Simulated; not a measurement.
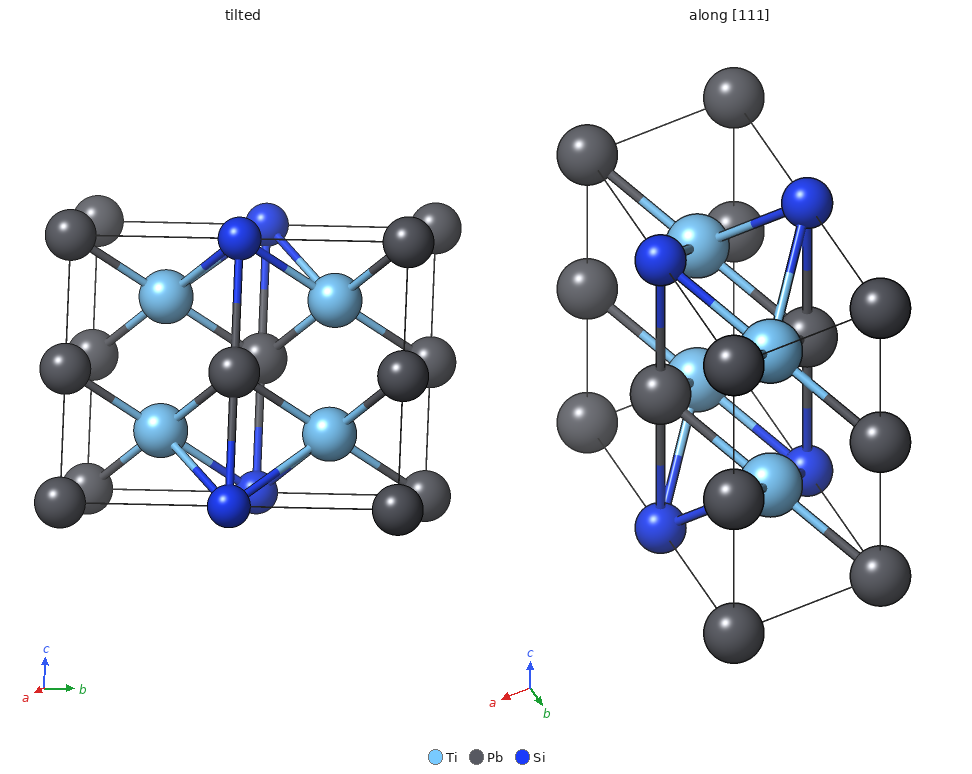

The image is a ball-and-stick drawing of a crystal, viewed slightly off an axis and along [111]. One conventional unit cell is framed, with atoms on its boundary repeated.

The formula is Ti$_{4}$SiPb$_{3}$. Symmetry: P2/m (No. 10), primitive monoclinic lattice. Cell content 4 Ti, 1 Si, 3 Pb; Z = 1.

It goes back to a structure as deposited in the Crystallography Open Database, with elements exchanged, so it need not be a known form of the compound. Earlier steps of the study, as a rule a relaxation of our own, may have changed the cell and positions, so they can lie some per cent off the listed ones. It was set up as input for a calculation with the program.

The PBEsol cell relaxation behind this was stopped at its time limit after 11 min of wall time on 2 threads of Arm Neoverse V2. Shared host; development build.
